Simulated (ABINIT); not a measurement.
# BeS (F-43m): a self-consistent loop beyond G0W0, cycle by cycle

Aim: iterate the self-energy on BeS (F-43m) and follow the gap from cycle to cycle.

Main program and level: ABINIT 10.8.3; PBE and many-body steps on it, plane waves.

The database entry behind the starting cell differs from later determinations by our own check (0.1 to 0.3 % short, probably kX units), so it need not match the best structure at ambient conditions.

**1. Set-up**

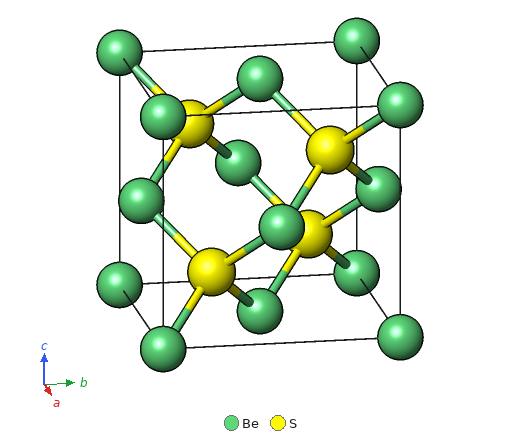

The starting structure, seen slightly off an axis (beryllium green, sulfur yellow). This picture shows the conventional cell, with its axes. Bonds to atoms that aren't drawn are left out. Some periodic images of atoms are drawn too.

The cell and positions come from the Crystallography Open Database and are kept as given unless a step says otherwise.

**2. Empty states on the mesh, 4×4×4 mesh, 43 bands**

This step: ABINIT 10.8.3; DFT, PBE, plane waves, norm-conserving pseudopotentials.

The sums over transitions need many empty states on a uniform mesh; this step solves for them.

File run.abi:

```
acell 3*1.0 Angstrom
rprim 
  0.000000000000 2.425000000000 2.425000000000
  2.425000000000 -0.000000000000 2.425000000000
  2.425000000000 2.425000000000 -0.000000000000
ntypat 2
znucl 4 16
natom 2
typat 1 2
xred 
  0.000000000000 0.000000000000 0.000000000000
  0.250000000000 0.250000000000 0.250000000000
pp_dirpath "pseudos"
pseudos "Be.upf, S.upf"
ecut 38
ngkpt 4 4 4
nshiftk 1
shiftk 0 0 0
kptopt 1
chksymbreak 0
iscf -2
irdden 1
istwfk *1
nband 43
nbdbuf 4
tolwfr 1e-09
nstep 60
prtvol 0
indata_prefix "in"
outdata_prefix "out"
tmpdata_prefix "tmp"
```

Launch:

```bash
OMP_NUM_THREADS=1 mpirun -n 4 abinit run.abi > log
```

Numbers of over 12 decimals in the logs are rounded to 6 here.

What it wrote:

```text
.Version 10.8.3 of ABINIT. v10.8.2 released Aug 2026.

 Symmetries : space group F-4 3 m (#216); Bravais cF (face-center cubic)
[... echo of the input left out ...]
== DATASET  1 ==================================================================
-   mpi_nproc: 4, omp_nthreads: 1 (-1 if OMP is not activated)

--- !DatasetInfo
iteration_state: {dtset: 1, }
dimensions: {natom: 2, nkpt: 8, mband: 43, nsppol: 1, nspinor: 1, nspden: 1, mpw: 2180, }
cutoff_energies: {ecut:  38.0, pawecutdg:  -1.0, }
[...]
1.62066    1.62066    1.62066    1.95925    1.95925    1.95925    1.96813    1.97148
   1.97148    2.02882    2.02882    2.02882    2.22469    2.22469    2.22469    2.35031
   2.35118    2.35456    2.35569
 prteigrs : prtvol=0 or 1, do not print more k-points.

== END DATASET(S) ==============================================================
================================================================================

 -outvars: echo values of variables after computation  --------
            nband          43
             nkpt           8
          spgroup         216
 [... the other variables as echoed above ...]

 Calculation completed.
```

It took 4.9 s on 4 MPI ranks of Arm Neoverse V1, shared host; peak memory 0.25 GiB.

Numbers from this step:

```yaml
gap: 3.114 eV
k_of_the_valence_top: 0, 0, 0
k_of_the_conduction_bottom: 0.5, 0.5, 0
least_direct_gap: 5.664 eV
k_points_computed: 8
lowest_point_of_the_top_converged_band_above_the_valence_top: 53.1746 eV
```

On this mesh the gap is 3.114 eV.

The density comes from a self-consistent run that is not shown.

**3. Screening, 4×4×4 mesh, 39 bands, screening to 130.6 eV**

The RPA dielectric matrix is built and inverted for each q.

This step: RPA screening on PBE, plane waves, norm-conserving pseudopotentials.

Changes to run.abi since step 2:

```diff
@@ -20,10 +20,11 @@
 chksymbreak 0
-iscf -2
-irdden 1
 istwfk *1
-nband 43
-nbdbuf 4
-tolwfr 1e-09
-nstep 60
-prtvol 0
+occopt 1
+irdwfk 1
+optdriver 3
+nband 39
+ecuteps 4.8
+inclvkb 2
+awtr 1
+symchi 1
 indata_prefix "in"
```

What it wrote:

```text
.Version 10.8.3 of ABINIT. v10.8.2 released Aug 2026.

 Symmetries : space group F-4 3 m (#216); Bravais cF (face-center cubic)
[... echo of the input left out ...]
== DATASET  1 ==================================================================
-   mpi_nproc: 4, omp_nthreads: 1 (-1 if OMP is not activated)

--- !DatasetInfo
iteration_state: {dtset: 1, }
dimensions: {natom: 2, nkpt: 8, mband: 39, nsppol: 1, nspinor: 1, nspden: 1, mpw: 2180, }
cutoff_energies: {ecut:  38.0, pawecutdg:  -1.0, }
electrons: {nelect:   1.00000000E+01, charge:   0.00000000E+00, occopt:   1.00000000E+00, tsmear:   1.00000000E-02, }

 SCREENING: Calculation of the susceptibility and dielectric matrices

 Based on a program developped by R.W. Godby, V. Olevano, G. Onida, and L. Reining.
 Incorporated in ABINIT by V. Olevano, G.-M. Rignanese, and M. Torrent.
.Using double precision arithmetic ; gwpc =  8

[... cell and pseudopotentials left out ...]
--------------------------------------------------------------------------------

 ==== K-mesh for the wavefunctions ====
 Number of points in the irreducible wedge :     8
[... list of points left out ...]
 Together with 24 symmetry operations and time-reversal symmetry
 yields    64 points in the full Brillouin Zone.

 ==== Q-mesh for the screening function ====
 Number of points in the irreducible wedge :     8
[... list of points left out ...]
 Together with 24 symmetry operations and time-reversal symmetry
 yields    64 points in the full Brillouin Zone.

 setmesh: FFT mesh size selected  =    25x   25x   25
          total number of points  =        15625

 vcoul_init : cutoff-mode = AUXILIARY_FUNCTION
 q-points for optical limit:   1
     1)      0.000010    0.000020    0.000030

- screening: taking advantage of time-reversal symmetry
- Maximum band index for partially occupied states nbvw = 5
- Remaining bands to be divided among processors   nbcw = 34
- Number of bands treated by each node ~8

 Number of electrons calculated from density =   10.0000; Expected =   10.0000
 average of density, n =  0.051956
 r_s =    1.6625
 omega_plasma =   21.9874 [eV]

 calculating chi0 at frequencies [eV] :
  1    0.000000E+00    0.000000E+00
  2    0.000000E+00    2.198744E+01

--------------------------------------------------------------------------------
  q-point number  1        q = ( 0.000000, 0.000000, 0.000000) [r.l.u.]
--------------------------------------------------------------------------------
[... chi0 elements left out ...]
 For q-point:  0.000010 0.000020 0.000030
  dielectric constant =   5.7408
  dielectric constant without local fields =   6.6437

  Average fulfillment of the sum rule on Im[epsilon] for q-point    1 :     62.58  [%]
[... wings left out ...]
  q-point number  2        q = ( 0.250000, 0.000000, 0.000000) [r.l.u.]
--------------------------------------------------------------------------------
[... chi0 elements left out ...]
  Average fulfillment of the sum rule on Im[epsilon] for q-point    2 :     75.74  [%]

 [... 6 further q-points ...]
```

Wall time 3.9 s (4 MPI ranks); peak memory 0.4 GiB.

This step gave:

```yaml
eps_infinity_with_local_fields_on_this_mesh_along_the_program_s_q_direction: 5.741
the_same_without_local_fields: 6.644
plasma_frequency: 21.99 eV
plane_waves_in_the_screening_matrix: 113
```

Local fields lower ε∞ by 14 %. On a Γ-centred mesh this coarse the value itself is usually too large, while a short band sum pulls it down.

**4. G0W0**

The self-energy is evaluated for the states that the input lists, and the levels follow from it, in one-shot runs by the linearised quasiparticle equation.

This step: G0W0 on PBE, plane waves, norm-conserving pseudopotentials.

Changes to run.abi since step 3:

```diff
@@ -23,8 +23,17 @@
 irdwfk 1
-optdriver 3
+optdriver 4
 nband 39
+gwcalctyp 0
+ecutsigx 38
+symsigma 1
+nkptgw 2
+kptgw 
+  0.0000000000 0.0000000000 0.0000000000
+  0.5000000000 0.5000000000 0.0000000000
+bdgw 
+  3 8
+  4 7
 ecuteps 4.8
-inclvkb 2
-awtr 1
-symchi 1
+irdscr 1
+ppmodel 1
 indata_prefix "in"
```

What it wrote:

```text
.Version 10.8.3 of ABINIT. v10.8.2 released Aug 2026.

 Symmetries : space group F-4 3 m (#216); Bravais cF (face-center cubic)
[... echo of the input left out ...]
== DATASET  1 ==================================================================
-   mpi_nproc: 4, omp_nthreads: 1 (-1 if OMP is not activated)

--- !DatasetInfo
iteration_state: {dtset: 1, }
dimensions: {natom: 2, nkpt: 8, mband: 39, nsppol: 1, nspinor: 1, nspden: 1, mpw: 2180, }
cutoff_energies: {ecut:  38.0, pawecutdg:  -1.0, }
electrons: {nelect:   1.00000000E+01, charge:   0.00000000E+00, occopt:   1.00000000E+00, tsmear:   1.00000000E-02, }

 SIGMA: Calculation of the GW corrections

 Based on a program developped by R.W. Godby, V. Olevano, G. Onida, and L. Reining.
 Incorporated in ABINIT by V. Olevano, G.-M. Rignanese, and M. Torrent.
.Using double precision arithmetic ; gwpc =  8

[... cell and pseudopotentials left out ...]
--------------------------------------------------------------------------------

 ==== K-mesh for the wavefunctions ====
 Number of points in the irreducible wedge :     8
[... list of points left out ...]
 Together with 24 symmetry operations and time-reversal symmetry
 yields    64 points in the full Brillouin Zone.

 ==== Q-mesh for screening function ====
 Number of points in the irreducible wedge :     8
[... list of points left out ...]
 Together with 24 symmetry operations and time-reversal symmetry
 yields    64 points in the full Brillouin Zone.

 vcoul_init : cutoff-mode = AUXILIARY_FUNCTION
 q-points for optical limit:   1
     1)      0.000010    0.000020    0.000030
 setmesh: FFT mesh size selected  =    36x   36x   36
          total number of points  =        46656

 Number of electrons calculated from density =   10.0000; Expected =   10.0000
 average of density, n =  0.051956
 r_s =    1.6625
 omega_plasma =   21.9874 [eV]

 === KS Band Gaps ===
  >>>> For spin  1
   Minimum direct gap =   5.6639 [eV], located at k-point      :   0.0000  0.0000  0.0000
   Fundamental gap    =   3.1135 [eV], Top of valence bands at :   0.0000  0.0000  0.0000
                                       Bottom of conduction at :   0.5000  0.5000  0.0000
 SIGMA fundamental parameters:
 PLASMON POLE MODEL  1
 number of plane-waves for SigmaX                 2109
 number of plane-waves for SigmaC and W            113
 number of plane-waves for wavefunctions          2109
 number of bands                                    39
 number of independent spin polarizations            1
 number of spinorial components                      1
 number of k-points in IBZ                           8
 number of q-points in IBZ                           8
 number of symmetry operations                      24
 number of k-points in BZ                           64
 number of q-points in BZ                           64
 number of frequencies for dSigma/dE                 9
 frequency step for dSigma/dE [eV]                0.25
 number of omega for Sigma on real axis              0
 max omega for Sigma on real axis  [eV]           0.00
 zcut for avoiding poles [eV]                     0.10

 EPSILON^-1 parameters (SCR file):
 dimension of the eps^-1 matrix on file            113
 dimension of the eps^-1 matrix used               113
 number of plane-waves for wavefunctions          2109
 number of bands                                    39
 number of q-points in IBZ                           8
 number of frequencies                               2
 number of real frequencies                          1
 number of imag frequencies                          1

 matrix elements of self-energy operator (all in [eV])

 Perturbative Calculation

--- !SelfEnergy_ee
iteration_state: {dtset: 1, }
kpoint     : [   0.000,    0.000,    0.000, ]
spin       : 1
KS_gap     :    5.664
QP_gap     :    7.468
Delta_QP_KS:    1.804
data: !SigmaeeData |
     Band     E0 <VxcDFT>   SigX SigC(E0)      Z dSigC/dE  Sig(E)    E-E0       E
        3   3.822 -13.734 -16.694   2.017   0.796  -0.257 -14.484  -0.751   3.071
        4   3.822 -13.734 -16.694   2.017   0.796  -0.257 -14.484  -0.751   3.071
        5   3.822 -13.734 -16.694   2.017   0.796  -0.257 -14.484  -0.751   3.071
        6   9.486 -11.063  -5.752  -4.016   0.813  -0.230 -10.010   1.053  10.539
        7   9.486 -11.063  -5.752  -4.016   0.813  -0.230 -10.010   1.053  10.539
        8   9.486 -11.063  -5.752  -4.016   0.813  -0.230 -10.010   1.053  10.539

--- !SelfEnergy_ee
iteration_state: {dtset: 1, }
kpoint     : [   0.500,    0.500,    0.000, ]
spin       : 1
KS_gap     :    5.752
QP_gap     :    7.238
Delta_QP_KS:    1.487
data: !SigmaeeData |
     Band     E0 <VxcDFT>   SigX SigC(E0)      Z dSigC/dE  Sig(E)    E-E0       E
        4   1.183 -12.598 -16.427   2.642   0.785  -0.273 -13.530  -0.932   0.252
        5   1.183 -12.598 -16.427   2.642   0.785  -0.273 -13.530  -0.932   0.252
        6   6.935  -9.342  -5.026  -3.644   0.826  -0.211  -8.787   0.555   7.490
        7   8.740 -10.497  -5.690  -3.797   0.819  -0.221  -9.669   0.828   9.568

== END DATASET(S) ==============================================================
================================================================================

 -outvars: echo values of variables after computation  --------
           etotal      0.0000000000E+00
            nband          39
             nkpt           8
          spgroup         216
 [... the other variables as echoed above ...]

 Calculation completed.
```

Wall time 2.8 s (4 MPI ranks); peak memory 0.11 GiB.

Numbers from this step:

```yaml
g0w0_gap_on_the_points_computed: 4.419 eV
starting_gap_on_the_mesh: 3.114 eV
k_of_the_valence_top: 0, 0, 0
k_of_the_conduction_bottom: 0.5, 0.5, 0
z_at_the_valence_top: 0.796
z_at_the_conduction_bottom: 0.826
least_direct_g0w0_gap_on_the_computed_points: 7.238 eV
```

The gap on the mesh goes from 3.11 eV to 4.42 eV, a correction of +1.31 eV.

**5. evGW0, cycle 1**

This step: evGW0 on PBE, plane waves, norm-conserving pseudopotentials.

Changes to run.abi since step 4:

```diff
@@ -25,12 +25,24 @@
 nband 39
-gwcalctyp 0
+gwcalctyp 10
 ecutsigx 38
 symsigma 1
-nkptgw 2
+nkptgw 8
 kptgw 
   0.0000000000 0.0000000000 0.0000000000
+  0.2500000000 0.0000000000 0.0000000000
+  0.5000000000 0.0000000000 0.0000000000
+  0.2500000000 0.2500000000 0.0000000000
+  0.5000000000 0.2500000000 0.0000000000
+  -0.2500000000 0.2500000000 0.0000000000
   0.5000000000 0.5000000000 0.0000000000
+  -0.2500000000 0.5000000000 0.2500000000
 bdgw 
-  3 8
-  4 7
+  1 9
+  1 9
+  1 9
+  1 9
+  1 9
+  1 9
+  1 9
+  1 9
 ecuteps 4.8
```

What it wrote:

```text
.Version 10.8.3 of ABINIT. v10.8.2 released Aug 2026.

 Symmetries : space group F-4 3 m (#216); Bravais cF (face-center cubic)
[... echo of the input left out ...]
== DATASET  1 ==================================================================
-   mpi_nproc: 4, omp_nthreads: 1 (-1 if OMP is not activated)

--- !DatasetInfo
iteration_state: {dtset: 1, }
dimensions: {natom: 2, nkpt: 8, mband: 39, nsppol: 1, nspinor: 1, nspden: 1, mpw: 2180, }
cutoff_energies: {ecut:  38.0, pawecutdg:  -1.0, }
electrons: {nelect:   1.00000000E+01, charge:   0.00000000E+00, occopt:   1.00000000E+00, tsmear:   1.00000000E-02, }

 SIGMA: Calculation of the GW corrections

 Based on a program developped by R.W. Godby, V. Olevano, G. Onida, and L. Reining.
 Incorporated in ABINIT by V. Olevano, G.-M. Rignanese, and M. Torrent.
.Using double precision arithmetic ; gwpc =  8

[... cell and pseudopotentials left out ...]
--------------------------------------------------------------------------------

 ==== K-mesh for the wavefunctions ====
 Number of points in the irreducible wedge :     8
[... list of points left out ...]
 Together with 24 symmetry operations and time-reversal symmetry
 yields    64 points in the full Brillouin Zone.

 ==== Q-mesh for screening function ====
 Number of points in the irreducible wedge :     8
[... list of points left out ...]
 Together with 24 symmetry operations and time-reversal symmetry
 yields    64 points in the full Brillouin Zone.

 vcoul_init : cutoff-mode = AUXILIARY_FUNCTION
 q-points for optical limit:   1
     1)      0.000010    0.000020    0.000030
 setmesh: FFT mesh size selected  =    36x   36x   36
          total number of points  =        46656

 Number of electrons calculated from density =   10.0000; Expected =   10.0000
[...]
QP_gap     :    7.238
Delta_QP_KS:    1.487
data: !SigmaeeData |
     Band     E_DFT   <VxcDFT>   E(N-1)  <Hhartree>   SigX  SigC[E(N-1)]    Z     dSigC/dE  Sig[E(N)]  DeltaE  E(N)_pert E(N)_diago
[...]
--- !SelfEnergy_ee
iteration_state: {dtset: 1, }
kpoint     : [  -0.250,    0.500,    0.250, ]
spin       : 1
KS_gap     :    9.803
QP_gap     :   11.386
Delta_QP_KS:    1.583
data: !SigmaeeData |
     Band     E_DFT   <VxcDFT>   E(N-1)  <Hhartree>   SigX  SigC[E(N-1)]    Z     dSigC/dE  Sig[E(N)]  DeltaE  E(N)_pert E(N)_diago
[...]
8    12.261   -10.729    12.261    22.990    -4.672    -4.839     0.799    -0.252    -9.756     0.973    13.234    13.480
        9    12.660   -12.417    12.660    25.077    -6.234    -4.740     0.789    -0.268   -11.279     1.138    13.798    14.103

 New Fermi energy :        1.926666E-01 Ha ,    5.242726E+00 eV
 New Exchange energy :    -4.421916E+00 Ha ,   -1.203265E+02 eV

 === QP Band Gaps ===
  >>>> For spin  1
   Minimum direct gap =   7.6099 [eV], located at k-point      :   0.5000  0.5000  0.0000
   Fundamental gap    =   4.7289 [eV], Top of valence bands at :   0.0000  0.0000  0.0000
                                       Bottom of conduction at :   0.5000  0.5000  0.0000

 writing QP data on file : out_QPS

 Convergence of QP corrections
 >>>>> For spin  1 <<<<<
.  kptgw no:  1; Maximum DeltaE = (  -7.357  -0.000) for band index:  1
.  kptgw no:  2; Maximum DeltaE = (  -7.357   0.000) for band index:  1
.  kptgw no:  3; Maximum DeltaE = (  -7.357   0.000) for band index:  1
[...]
.  kptgw no:  7; Maximum DeltaE = (  -7.357  -0.000) for band index:  1
.  kptgw no:  8; Maximum DeltaE = (  -7.357  -0.000) for band index:  1

== END DATASET(S) ==============================================================
================================================================================

 -outvars: echo values of variables after computation  --------
           etotal      0.0000000000E+00
            nband          39
             nkpt           8
          spgroup         216
 [... the other variables as echoed above ...]

 Calculation completed.
```

The job ended after 14 s (4 MPI ranks; peak memory 0.59 GiB).

This step gave:

```
quasiparticle gap on the mesh                         : 4.729 eV
gap of the density functional on the mesh             : 3.114 eV
k of the valence top                                  : 0, 0, 0
k of the conduction bottom                            : 0.5, 0.5, 0
Z at the valence top                                  : 0.796
Z at the conduction bottom                            : 0.826
least direct quasiparticle gap on the computed points : 7.61 eV
```

Against G0W0 in ABINIT (4×4×4 mesh, 39 bands, screening to 130.6 eV, Godby-Needs plasmon pole), the gap moves by +0.310 eV. This first cycle still uses the starting levels; it takes the full correction, at all points of the mesh, and its linearised value is 4.419 eV.

**6. evGW0, cycle 2**

The corrected levels of the last cycle go back in.

Changes to run.abi since step 5:

```diff
@@ -50,2 +50,3 @@
 ppmodel 1
+irdqps 1
 indata_prefix "in"
```

What it wrote:

```text
.Version 10.8.3 of ABINIT. v10.8.2 released Aug 2026.

 Symmetries : space group F-4 3 m (#216); Bravais cF (face-center cubic)
[... echo of the input left out ...]
== DATASET  1 ==================================================================
-   mpi_nproc: 4, omp_nthreads: 1 (-1 if OMP is not activated)

--- !DatasetInfo
iteration_state: {dtset: 1, }
dimensions: {natom: 2, nkpt: 8, mband: 39, nsppol: 1, nspinor: 1, nspden: 1, mpw: 2180, }
cutoff_energies: {ecut:  38.0, pawecutdg:  -1.0, }
[...]
.  kptgw no:  3; Maximum DeltaE = (   0.116   0.001) for band index:  3
[...]
.  kptgw no:  7; Maximum DeltaE = (  -0.149  -0.000) for band index:  8
.  kptgw no:  8; Maximum DeltaE = (  -0.141   0.004) for band index:  9

== END DATASET(S) ==============================================================
================================================================================

 -outvars: echo values of variables after computation  --------
           etotal      0.0000000000E+00
            nband          39
             nkpt           8
          spgroup         216
 [... the other variables as echoed above ...]

 Calculation completed.
```

Run time: 14 s. Hardware: 4 MPI ranks; peak memory 0.59 GiB.

Numbers from this step:

| Quantity | Value |
| --- | --- |
| quasiparticle gap on the mesh | 4.604 eV |
| gap of the density functional on the mesh | 3.114 eV |
| k of the valence top | 0, 0, 0 |
| k of the conduction bottom | 0.5, 0.5, 0 |
| least direct quasiparticle gap on the computed points | 7.458 eV |

Against the cycle before, the gap moves by −0.125 eV.

(Part 1 of 3 ends here.)

[Paths, hosts, dates, memory and timing lines, banners, echoed tables and standing remarks are left out of the program output.]

[Logs are printed without paths, hosts, clocks, repeated set-up lines and the standing remarks that a program may print on its own settings, such as how far it seeks lower states.]

[Runs of the session that timed out or met a known fault of the program may be left out.]

[Hosts, paths, dates, database ids (printed as entryN), source tags and the programs' standing remarks are cut or masked in the printed files.]

[G0W0 gaps are taken among the corrected bands and points alone; a level outside them can change the order at an edge.]

[Where the unnamed code stands beside ABINIT at settings called matched, ABINIT's density can come from a denser mesh and the files from another edition; pairs whose starting gaps differed by over 0.03 eV were left out, so agreement reads better than it is.]
